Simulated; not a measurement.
# ZrZnC: further runs on a relaxed guess

This session takes a relaxed cell of ZrZnC and sets out to see whether it has a gap, which orbitals make up the states near it and how charge is shared.

Method: DFT PBE, scalar-relativistic, plane waves, PAW.

**1. Starting point**

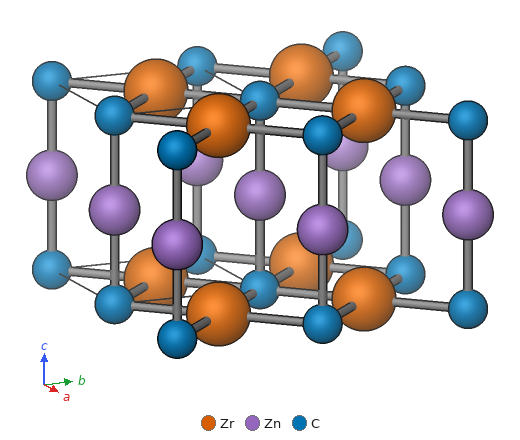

The starting structure, seen slightly off an axis (zirconium orange, zinc purple, carbon blue). 2×2×1 cells are drawn. Atoms on the faces are drawn again on the opposite ones.

Coordinates:

```cif
data_structure
_symmetry_space_group_name_H-M 'P4/mmm'
_symmetry_Int_Tables_number 123
_cell_length_a 3.2770
_cell_length_b 3.2770
_cell_length_c 4.0163
_cell_angle_alpha 90.000
_cell_angle_beta 90.000
_cell_angle_gamma 90.000
_cell_volume 43.13
loop_
_atom_site_label
_atom_site_type_symbol
_atom_site_symmetry_multiplicity
_atom_site_Wyckoff_symbol
_atom_site_fract_x
_atom_site_fract_y
_atom_site_fract_z
_atom_site_occupancy
Zr1 Zr 1 c 0.50000 0.50000 0.00000 1
Zn1 Zn 1 b 0.00000 0.00000 0.50000 1
C1 C 1 a 0.00000 0.00000 0.00000 1
```

The cell was relaxed beforehand at this level, from a generated guess; it needn't be the stable form of this composition. At a tolerance of 0.05 Å it has space group P4/mmm (No. 123); it has 14.38 Å³/atom, an uncorrected energy of -0.27 eV/atom over the elements.

**2. Static run: bands, density of states and charges**

Input file input.yaml:

```yaml
crystal:
  lattice:
    - [3.2770367229, 0.0, 0.0]
    - [0.0, 3.2770367229, 0.0]
    - [0.0, 0.0, 4.0163183685]
  atoms:
    - { symbol: Zr, position: [0.5, 0.5, 0.0] }
    - { symbol: Zn, position: [0.0, 0.0, 0.5] }
    - { symbol: C, position: [0.0, 0.0, 0.0] }
basis:
  ecutwfc: 420
kpoints:
  mp_grid: { grid: [14, 14, 12] }
  band_path:
    path:
      - [[0.0, 0.0, 0.0], [0.0, 0.5, 0.0], [0.5, 0.5, 0.0], [0.0, 0.0, 0.0], [0.0, 0.0, 0.5], [0.0, 0.5, 0.5], [0.5, 0.5, 0.5], [0.0, 0.0, 0.5]]
      - [[0.0, 0.5, 0.0], [0.0, 0.5, 0.5]]
      - [[0.5, 0.5, 0.0], [0.5, 0.5, 0.5]]
    npoints: 14
hamiltonian:
  xc: pbe
scf:
  occupations: { method: gaussian, width: 0.1 }
  n_extra_bands: 7
output:
  forces: true
  stress: true
  eigenvalues: true
  populations: true
  dos: { projected: true, de: 0.02, nscf_kmesh: { grid: [17, 17, 15] } }
  bader: true
  write_density: true
  write_potential: true
  elf: true
  volumetric_format: npy
```

On the command line:

```sh
$ dft run input.yaml --threads 1 --pin off --max-ram 2560MiB --backend cpu --events-out ev --progress --plain --runs-dir out
```

Output:

```text
Warning: RAYON_NUM_THREADS=1 ignored (pool sized by the plan → 1); use --threads N
scf.n_extra_bands = 7 over 14 filled bands (N_el = 28.0): the run solves 21 bands
Engine: dft, x86_64-unknown-linux-gnu
Pseudopotentials: kind: paw
Pseudopotential: Zr, paw, valence charge 12, recommended cutoff 420 eV (normal), Zr.paw
Pseudopotential: Zn, paw, valence charge 12, recommended cutoff 420 eV (normal), Zn.paw
Pseudopotential: C, paw, valence charge 4, recommended cutoff 420 eV (normal), C.paw
Functional definition: PBE
  parameter kappa = 0.804
  parameter beta = 0.06672455060314922
  exchange = pbe_x(kappa = kappa, mu = beta*pi^2/3)
  correlation = pbe_c(beta = beta)
Crystal: 3 atoms, lattice volume = 43.131 Å³
Basis set: ecut = 420 eV, 861 PW (Γ), exchange–correlation on 48×48×54 points (8 copies of the dense FFT grid, shifted against one another)
Bands: 21, of which v1, the nominal top of the filled ones, is band 14 counted from 1 (13 counted from 0)
Symmetry: 16 space group operations
Space group: P4/mmm (ITA 123), of the structure as read, at distance tolerance 3.5e-5 Å
k-points: 252 of 2352
Non-local potential: Zr, projectors of the file, l = 0: 3, l = 1: 2, l = 2: 2, l = 3: 2
Non-local potential: Zn, projectors of the file, l = 0: 2, l = 1: 2, l = 2: 3, l = 3: 1
Non-local potential: C, projectors of the file, l = 0: 2, l = 1: 2, l = 2: 1
PAW form: soft (Blöchl's): semilocal exchange-correlation on the pseudo side does not see the compensation charge
PAW one-centre angular grid: Zr, 590 points (default); XC on 64 Gauss nodes
PAW one-centre angular grid: Zn, 590 points (default); XC on 64 Gauss nodes
PAW one-centre angular grid: C, 110 points (default); XC on 64 Gauss nodes
Initial density: superposition of atomic densities (neutral atoms: chi_scale 0, normalization atom), corrected by the library's trained network
Initial wavefunctions: pseudopotential atomic-orbital guess
Functional: x = pbe(κ = 0.804, μ = 0.2195149727645171), c = pbe(β = 0.06672455060314922)
SCF iter   1: F=—  HF=-7754.616816 eV  |F-HF|=—  |Δ(HF+E_count)|=         —  Δρ=4.36e-3  dr2=7.45e-3  ethr=1.77e-3  ⟨swp⟩=5.0  Hψ=25335  notcnv=0  defer=43
preconditioner: auto → Kerker (q_TF=auto, 2.539 Å⁻¹)  [metal: Δε(μ)=0.015 eV  Ē_g=15.564 eV  σ=0.100 eV  W_gap=0.09  n_scr=14 (ndim 8)  ℏωp=28.8 eV  f_vac=0.000  D(μ)=0.73/eV (n_scr^D=2)]
SCF iter   2: F=—  HF=-7754.615361 eV  |F-HF|=—  |Δ(HF+E_count)|=   1.46e-3  Δρ=2.49e-3  dr2=2.58e-3  ethr=2.66e-5  ⟨swp⟩=1.0  Hψ=7310  notcnv=0  defer=48
SCF iter   3: F=—  HF=-7754.615160 eV  |F-HF|=—  |Δ(HF+E_count)|=   2.01e-4  Δρ=1.55e-3  dr2=7.49e-4  ethr=9.21e-6  ⟨swp⟩=2.0  Hψ=7189  notcnv=0  defer=48
SCF iter   4: F=—  HF=-7754.614771 eV  |F-HF|=—  |Δ(HF+E_count)|=   3.88e-4  Δρ=3.41e-4  dr2=3.13e-5  ethr=2.68e-6  ⟨swp⟩=2.0  Hψ=6932  notcnv=0  defer=48
SCF iter   5: F=—  HF=-7754.614810 eV  |F-HF|=—  |Δ(HF+E_count)|=   3.84e-5  Δρ=1.15e-4  dr2=4.63e-6  ethr=1.12e-7  ⟨swp⟩=2.0  Hψ=6237  notcnv=0  defer=48
SCF iter   6: F=—  HF=-7754.614809 eV  |F-HF|=—  |Δ(HF+E_count)|=   5.72e-7  Δρ=1.94e-5  dr2=1.04e-7  ethr=1.65e-8  ⟨swp⟩=2.1  Hψ=8120  notcnv=0  defer=48
SCF iter   7: F=-7754.614809 eV  HF=-7754.614809 eV  |F-HF|=2.71e-8  |Δ(HF+E_count)|=   1.11e-7  Δρ=1.17e-5  dr2=4.29e-8  ethr=3.57e-10  ⟨swp⟩=10.6  Hψ=31009  notcnv=0
SCF 1 converged in 7 iterations: F = -7754.614809 eV  dr2 = 4.29e-8
NSCF: frozen V_eff on 129 k-points
NSCF: frozen V_eff on 360 k-points
SCF converged after 7 iterations
Free energy (F): -7754.614809 eV
Harris-Foulkes:  -7754.614809 eV  (|F-HF|=2.71e-8)
Internal energy: -7754.611100 eV  (E = F + TS)
E sigma→0 (E₀):  -7754.612955 eV
Entropy (-TS):   -0.003709 eV (-1.236 meV/atom)
Fermi energy:    13.108423 eV
--- Per-component energies (eV) ---
  E_band       = -14.847907
  E_kinetic    = 553.427942
  E_local      = -2277.793503  (includes V_loc(G=0)·N_el)
  E_nonlocal   = 714.440035
  E_hartree    = 887.768914
  E_xc         = -348.869373
  E_vxc        = -305.095094  (∫ρ·V_xc dr)
  E_paw        = -4875.913369  (= ΣΔE_a)
  E_vpaw       = -475.355412  (= ΣTr[D̂ρ^β])
  E_aug_tail   = -0.000344  (compensation charges beyond the density's cutoff)
  E_ewald      = -2407.671402
  E_smearing   = -0.003709  (= −TS)
  E_closure    = -0.000000  (closes the sum)
  Σ components = -7754.614809   (vs F -7754.614809, Δ=0.00e0)
--- Forces (eV/Å), atoms counted from 1 ---
  atom   1  Zr     0.00000000     0.00000000     0.00000000
  atom   2  Zn     0.00000000     0.00000000     0.00000000
  atom   3  C     -0.00000000     0.00000000     0.00000000
  max |Σ_I F_I| component: 2.69e-29 eV/Å
--- Stress (GPa, compression-positive) ---
       -0.001858       0.000000       0.000000
        0.000000      -0.001858       0.000000
        0.000000       0.000000       0.000708
  P = ⅓ Tr σ = -0.0010 GPa (-0.010 kbar)
--- Band table (eV; the first three rows and the last of 252) ---
  k-point 0: bands = ["-35.7398", "-13.8841", "-13.5787", "-13.5787", "0.5101", "5.3972", "5.4480", "5.6375", "5.6375", "5.7746", "9.4524", "9.4708", "11.8263", "12.5442", "12.5442", "15.8454", "15.8454", "16.0965", "18.6637", "21.4191", "21.4191"]
  k-point 1: bands = ["-35.7396", "-13.8887", "-13.5785", "-13.5785", "0.5580", "5.4023", "5.4508", "5.6322", "5.6322", "5.7752", "8.4887", "10.4707", "11.8295", "12.5785", "12.5785", "15.7461", "15.7461", "16.0962", "18.6836", "21.4880", "21.5703"]
  k-point 2: bands = ["-35.7391", "-13.9010", "-13.5779", "-13.5779", "0.6965", "5.4030", "5.4583", "5.6177", "5.6177", "5.7767", "7.5963", "11.4914", "11.8385", "12.6767", "12.6767", "15.4881", "15.4881", "16.0952", "18.6850", "21.3420", "21.9667"]
  k-point 251: bands = ["-35.6573", "-13.9910", "-13.9910", "-13.8366", "2.0712", "4.8220", "5.3992", "5.3992", "5.5269", "5.9037", "9.4903", "10.7152", "10.7152", "11.8323", "11.8323", "16.3284", "17.7190", "18.3079", "19.5931", "20.5230", "20.5230"]
--- Löwdin populations: 3 sites ---
  site symbol       q [e]
     0     Zr     11.7946
     1     Zn     10.6664
     2      C      5.1274
  spilling = 0.014698 (of n_electrons = 28.000000)
--- Bader charges: 3 sites ---
  site symbol  charge [e]  shift [e]
     0     Zr      1.6620     0.0008
     1     Zn      0.1021     0.0052
     2      C     -1.7642     0.0044
  estimated error of the sums over rays = 4.9e-4 e
```

Run time: 29 s. Hardware: 1 thread of Intel Xeon 6975P-C (Granite Rapids), shared host; peak memory 0.57 GiB.

Site by site:

```tsv
atom	Löwdin electrons	Bader charge (e)	Bader volume (Å³)
Zr1	11.79	+1.66	14.3
Zn2	10.67	+0.10	16.0
C3	5.13	-1.76	12.8
```

The Löwdin counts miss 0.41 of the 28 electrons, which the atomic orbitals do not span, so they are no charges.

From bands.tsv, the levels nearest the Fermi level at the path's corners, in eV from the Fermi level:

| point | band 11 | band 12 | band 13 | band 14 | band 15 | band 16 | band 17 | band 18 |
| --- | --- | --- | --- | --- | --- | --- | --- | --- |
| Γ | -3.66 | -3.64 | -1.28 | -0.56 | -0.56 | 2.74 | 2.74 | 2.99 |
| X | -5.78 | -4.37 | -3.60 | -1.93 | 0.40 | 3.02 | 3.83 | 4.26 |
| M | -2.79 | -2.79 | -2.69 | 0.27 | 0.70 | 0.70 | 3.23 | 3.42 |
| Γ | -3.66 | -3.64 | -1.28 | -0.56 | -0.56 | 2.74 | 2.74 | 2.99 |
| Z | -6.91 | -1.23 | 0.14 | 0.14 | 1.34 | 1.34 | 1.98 | 2.98 |
| R | -5.90 | -4.32 | -2.98 | -1.36 | 2.60 | 2.96 | 3.90 | 4.57 |
| A | -3.62 | -2.39 | -2.39 | -1.28 | -1.28 | 3.22 | 4.61 | 5.20 |
| Z | -6.91 | -1.23 | 0.14 | 0.14 | 1.34 | 1.34 | 1.98 | 2.98 |
| X | -5.78 | -4.37 | -3.60 | -1.93 | 0.40 | 3.02 | 3.83 | 4.26 |
| R | -5.90 | -4.32 | -2.98 | -1.36 | 2.60 | 2.96 | 3.90 | 4.57 |
| M | -2.79 | -2.79 | -2.69 | 0.27 | 0.70 | 0.70 | 3.23 | 3.42 |
| A | -3.62 | -2.39 | -2.39 | -1.28 | -1.28 | 3.22 | 4.61 | 5.20 |

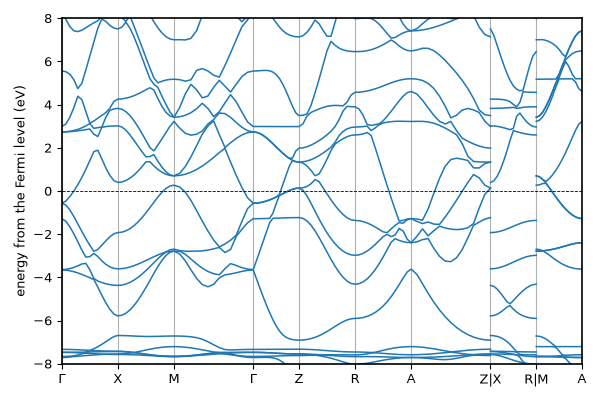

Bands along the path. Deeper bands lie below the window drawn.

States per cell in windows of 1 eV, from dos.tsv and pdos.tsv (zero at the Fermi level):

| from | to | total | Zr 4d | Zn 4s | Zn 3d | C 2p |
| --- | --- | --- | --- | --- | --- | --- |
| -8 | -7 | 9.12 | 0.11 | 0.05 | 8.63 | 0.19 |
| -7 | -6 | 0.71 | 0.06 | 0.16 | 0.34 | 0.10 |
| -6 | -5 | 0.88 | 0.22 | 0.18 | 0.11 | 0.30 |
| -5 | -4 | 1.10 | 0.27 | 0.08 | 0.06 | 0.54 |
| -4 | -3 | 1.36 | 0.36 | 0.03 | 0.07 | 0.76 |
| -3 | -2 | 1.94 | 0.65 | 0.03 | 0.06 | 1.02 |
| -2 | -1 | 1.51 | 0.76 | 0.03 | 0.03 | 0.39 |
| -1 | 0 | 0.83 | 0.46 | 0.03 | 0.02 | 0.17 |
| 0 | 1 | 0.80 | 0.49 | 0.03 | 0.02 | 0.16 |
| 1 | 2 | 1.46 | 0.96 | 0.11 | 0.02 | 0.17 |
| 2 | 3 | 2.09 | 1.46 | 0.14 | 0.02 | 0.22 |
| 3 | 4 | 1.99 | 1.19 | 0.18 | 0.01 | 0.33 |
| 4 | 5 | 1.75 | 0.87 | 0.20 | 0.01 | 0.22 |
| 5 | 6 | 1.53 | 0.55 | 0.18 | 0.00 | 0.15 |

A further 11 or so states lie below the table's range.

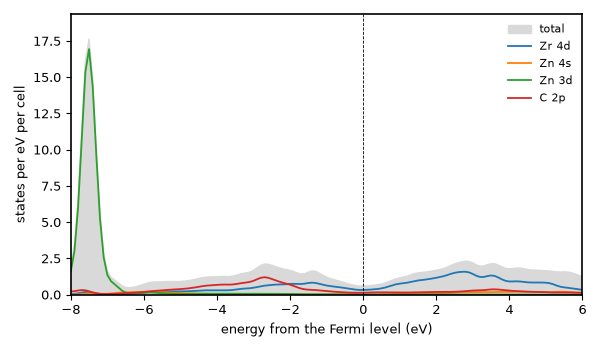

Total and projected density of states, smoothed over about 0.40 eV.

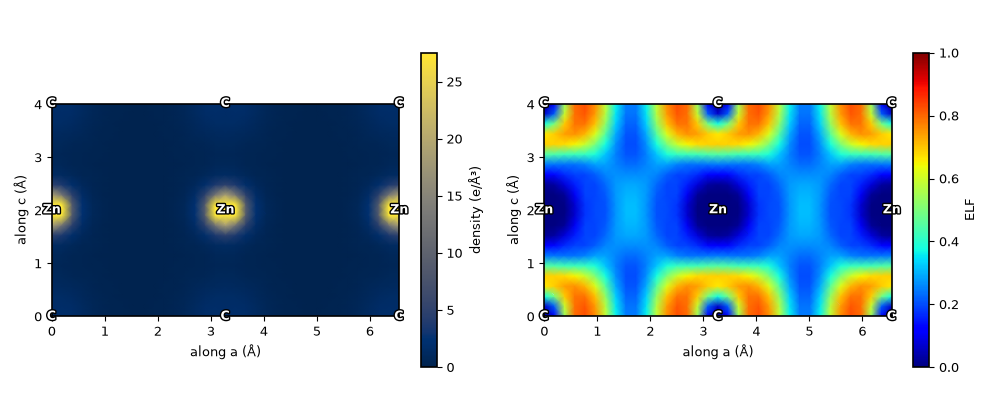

Density (left) and ELF (right) in a lattice plane of the grid's cell (edges 3.28 and 4.02 Å, at 0.000 of the third edge), which holds Zn and C. Only atoms in the plane are labelled; the density scale stops at 27.53 e/Å³. Both are smooth fields of the valence electrons: close to the nuclei they are not physical.

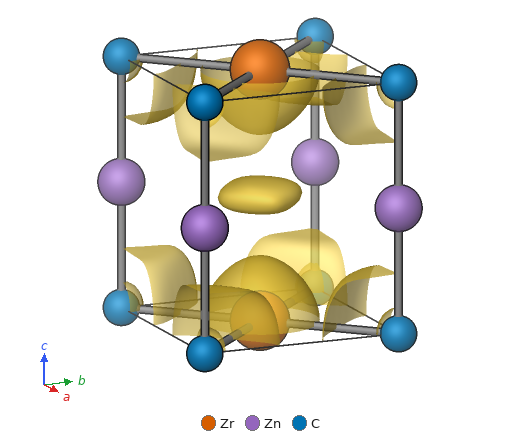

Surface of ELF = 0.45, drawn in one cell.

Maxima of ELF outside the ion cores: 0.83 beside C, off the lines to its neighbours, 0.8 Å from C; 0.51 between the atoms, 1.9 Å from Zr.

**3. Changing settings: ecutwfc 250 eV**

Input file input.yaml:

```yaml
crystal:
  lattice:
    - [3.2770367229, 0.0, 0.0]
    - [0.0, 3.2770367229, 0.0]
    - [0.0, 0.0, 4.0163183685]
  atoms:
    - { symbol: Zr, position: [0.5, 0.5, 0.0] }
    - { symbol: Zn, position: [0.0, 0.0, 0.5] }
    - { symbol: C, position: [0.0, 0.0, 0.0] }
basis:
  ecutwfc: "250 eV"
kpoints:
  mp_grid: { grid: [14, 14, 12] }
hamiltonian:
  xc: pbe
scf:
  occupations: { method: gaussian, width: 0.1 }
output:
  forces: true
  eigenvalues: true
  stress: true
```

On the command line:

```sh
$ dft run input.yaml --threads 1 --pin off --max-ram 2560MiB --backend cpu --events-out ev --progress --plain --runs-dir out
```

Output, cut to the lines that bear on the results:

```text
Warning: basis.ecutwfc = 250 eV is below the records' recommended 420 eV, and the density's cutoff is lower with it unless basis.ecutrho_ratio is high enough to keep the records' density cutoff: compare with a run at a higher cutoff
Warning: RAYON_NUM_THREADS=1 ignored (pool sized by the plan → 1); use --threads N
[...]
[... 5 set-up lines as earlier in the session ...]
[...]
Crystal: 3 atoms, lattice volume = 43.131 Å³
Basis set: ecut = 250 eV, 387 PW (Γ), exchange–correlation on 36×36×48 points (8 copies of the dense FFT grid, shifted against one another)
Bands: 18, of which v1, the nominal top of the filled ones, is band 14 counted from 1 (13 counted from 0)
[... 1 set-up line as earlier in the session ...]
[...]
SCF iter   1: F=—  HF=-7752.977714 eV  |F-HF|=—  |Δ(HF+E_count)|=         —  Δρ=1.91e-2  dr2=7.66e-2  ethr=1.77e-3  ⟨swp⟩=4.5  Hψ=19656  notcnv=0
[...]
SCF iter   8: F=-7752.818786 eV  HF=-7752.818786 eV  |F-HF|=5.76e-9  |Δ(HF+E_count)|=   7.73e-9  Δρ=4.61e-6  dr2=1.22e-8  ethr=3.57e-10  ⟨swp⟩=4.5  Hψ=15531  notcnv=0
[...]
SCF converged after 8 iterations
Free energy (F): -7752.818786 eV
[...]
E sigma→0 (E₀):  -7752.816836 eV
Entropy (-TS):   -0.003899 eV (-1.300 meV/atom)
Fermi energy:    13.092076 eV
[...]
--- Forces (eV/Å), atoms counted from 1 ---
  atom   1  Zr     0.00000000     0.00000000     0.00000000
  atom   2  Zn    -0.00000000    -0.00000000     0.00000000
  atom   3  C     -0.00000000     0.00000000     0.00000000
[...]
--- Stress (GPa, compression-positive) ---
        0.762102       0.000000       0.000000
        0.000000       0.762102       0.000000
        0.000000       0.000000       0.667481
  P = ⅓ Tr σ = 0.7306 GPa (7.306 kbar)
--- Band table (eV; the first three rows and the last of 252) ---
  k-point 0: bands = ["-35.8250", "-13.9479", "-13.6377", "-13.6377", "0.3711", "4.7215", "4.8255", "4.9308", "4.9308", "5.0807", "9.3345", "9.4594", "11.7797", "12.6200", "12.6200", "15.8101", "15.8101", "16.0823"]
[...]
```

It took 3 s on 1 thread of Intel Xeon 6975P-C (Granite Rapids), shared host; peak memory 0.41 GiB.

```tsv
run	ending	energy change	pressure (GPa)	gap (eV)	force (eV/Å)	cycles	time
step 2	converged	0	0.0	0.00	0.00	7	29 s
variant	converged	+598.7 meV/atom	0.7	0.00	0.00	8	3 s
```

Changing the cutoff moves the energy by +598.7 meV/atom, and the pressure goes from 0.0 to 0.7 GPa. The lower cutoff gives the higher energy: the smaller basis describes the state less well. The log warns that the cutoff is under what these potentials recommend, so the shift is basis error. The variant is not converged in its settings.

**4. Outcome**

| quantity | value |
| --- | --- |
| gap | none (metal) |
| states at the Fermi level | 0.56 per eV per cell |
| Bader charges | Zr +1.66, Zn +0.10, C -1.76 e |

**Reading.** There is no gap at this level. Of the projected weight within 0.25 eV of the Fermi level, the largest part is Zr 4d (62 %) and C 2p (26 %). The projections leave out shells that the potentials don't hold, such as empty d states. Bader charges reach 1.8 e, so charge transfer in this metal is strong.
